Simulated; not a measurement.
**Run report: Ga4N5, single-point calculation (part 1 of 3)**

The run: single-point calculation of Ga4N5 (slab, 9 atoms in the cell). Method and program: DFT, PBEsol, plane waves, PAW, spin-polarised.

The structure derives from an entry of the Crystallography Open Database. Figures and captions count atoms from 1; the log counts them from 0 in places.

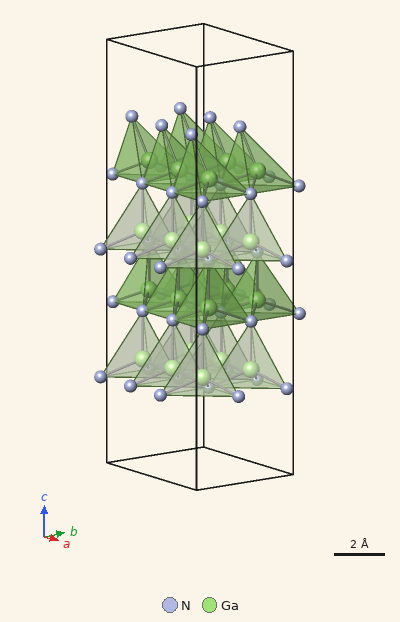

The structure (polyhedral view of the 3 × 2 repeat of the cell, with the vacuum cut short, seen slightly off an axis; polyhedra are completed across the faces of the cell). An atom can appear more than once, as a periodic image.

The input
```yaml
crystal:
  lattice:
    - [3.1825784895, 0.0, 0.0]
    - [-1.5912892448, 2.7561938215, 0.0]
    - [0.0, 0.0, 27.4179595787]
  atoms:
    - { symbol: "N", position: [0.3333333333, 0.6666666666, 0.3100157755], spin: 0.2 }
    - { symbol: Ga, position: [0.6666666667, 0.3333333334, 0.3333515916], spin: 0.2 }
    - { symbol: "N", position: [0.6666666667, 0.3333333334, 0.404578357], spin: 0.2 }
    - { symbol: Ga, position: [0.3333333333, 0.6666666666, 0.4279141731], spin: 0.2 }
    - { symbol: "N", position: [0.3320189908, 0.6660094954, 0.4992273823], spin: 0.2 }
    - { symbol: Ga, position: [0.6652968796, 0.3326484398, 0.5226538611], spin: 0.2 }
    - { symbol: "N", position: [0.659877709, 0.3299388545, 0.5936221854], spin: 0.2 }
    - { symbol: Ga, position: [0.3412973643, 0.6706486822, 0.6191887027], spin: 0.2 }
    - { symbol: "N", position: [0.0148845273, 0.5074422636, 0.6820384643], spin: 0.2 }
basis:
  ecutwfc: 420
kpoints:
  mp_grid: { grid: [9, 9, 1] }
hamiltonian:
  xc: pbesol
scf:
  occupations: { method: gaussian, width: 0.05 }
output:
  forces: true
  eigenvalues: true
magnetization:
  spin_polarized: true
efield:
  axis: 3
  dipole_correction: true
  ramp_width: 0.04
```

Run as:
```bash
dft run input.yaml --threads 2 --pin off --max-ram 5120MiB --backend cpu --events-out ev --progress --plain --runs-dir out
```

Log
```
Engine: dft, x86_64-unknown-linux-gnu
Pseudopotentials: kind: paw
Pseudopotential: N, paw, valence charge 5, recommended cutoff 420 eV (normal), N.paw
Pseudopotential: Ga, paw, valence charge 13, recommended cutoff 420 eV (normal), Ga.paw
Functional definition: PBEsol
  exchange = pbesol_x
  correlation = pbesol_c
Crystal: 9 atoms, lattice volume = 240.505 Å³
Basis set: ecut = 420 eV, 4723 PW (Γ), exchange–correlation on 48×48×384 points (8 copies of the dense FFT grid, shifted against one another)
Bands: 49, of which v1, the nominal top of the filled ones, is band 39 counted from 1 (38 counted from 0)
Symmetry: 2 space group operations
k-points: 25 of 81 (time reversal used)
Non-local potential: N, projectors of the file, l = 0: 2, l = 1: 2, l = 2: 1
Non-local potential: Ga, projectors of the file, l = 0: 2, l = 1: 2, l = 2: 3, l = 3: 1
PAW form: soft (Blöchl's): semilocal exchange-correlation on the pseudo side does not see the compensation charge
PAW frozen core: N, regenerated for the run's functional, and the local potential with it (the file was generated under x = pbe(κ = 0.804, μ = 0.2195149727645171), c = pbe(β = 0.06672455060314922))
PAW frozen core: Ga, regenerated for the run's functional, and the local potential with it (the file was generated under x = pbe(κ = 0.804, μ = 0.2195149727645171), c = pbe(β = 0.06672455060314922))
PAW one-centre angular grid: N, 110 points (default); XC on 64 Gauss nodes
PAW one-centre angular grid: Ga, 590 points (default); XC on 64 Gauss nodes
Initial density: superposition of atomic densities (neutral atoms: chi_scale 0, normalization atom)
Starting moments: Σ|m| = 1.8 μB on 9 of 9 sites
Initial wavefunctions: pseudopotential atomic-orbital guess
Functional: x = pbesol(κ = 0.804, μ = 0.12345679012345678), c = pbesol(β = 0.046)
```

Timing: the run behind this (9 atoms in its input) took 21 s of wall time on 2 threads of AMD EPYC 9R45 (Zen 5), with a peak memory of 0.79 GiB. The host was shared with other jobs. The program was a development build.
